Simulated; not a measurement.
# MoS₂: density of states by element and shell

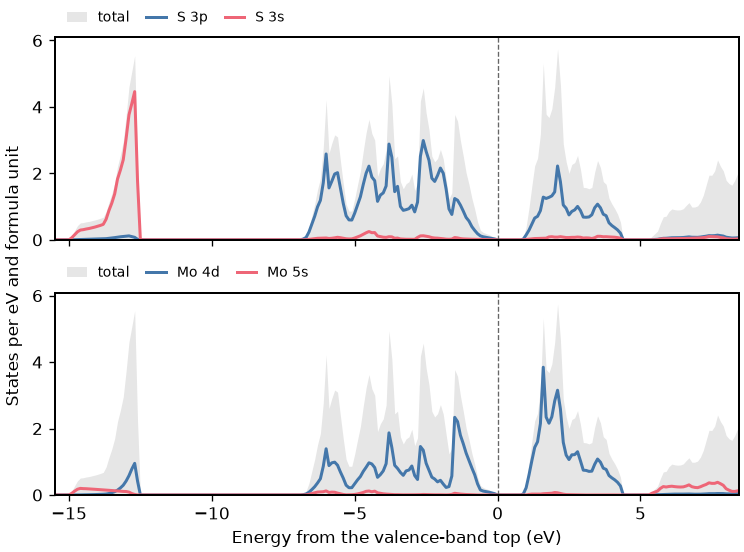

MoS₂ (space group P6₃/mmc, No. 194), a = 3.169 Å and c = 12.324 Å. Computed with PBE (a plane-wave cutoff of 420 eV and 12 × 12 × 2 k-points); the density of states was taken on 18 × 18 × 4 k-points. Zero is the top of the valence band. Much of the empty weight without a curve is what the projection leaves unassigned; the run counts them as Mo 5p, though other empty shells have a part in them.

At the top of the valence band, within 1 eV of its edge, the states are mainly Mo 4d (62 %) with S 3p (34 %). A gap of 0.9 eV follows; the lowest empty states (up to 1.5 eV above the edge) are mainly Mo 4d (61 %) with S 3p (32 %). The tallest filled peak in the plot stands near −12.7 eV and is mainly S 3s (81 %) with Mo 4d (16 %). Two groups of filled states stand apart in the plot, 5.8 eV from each other: 14 electrons per formula unit between −6.8 and 0.0 eV (S 3p leads) and 4 electrons per formula unit between −14.9 and −12.6 eV (S 3s leads).

PBE as a rule gives too small a gap.

The run (SCF, bands and DOS, PBE, MoS2, 6 atoms, k-mesh 12×12×2, cutoff 420 eV, dense mesh 18×18×4) took 6.4 s on 4 threads of Intel Xeon Platinum 8488C (Sapphire Rapids), shared host.
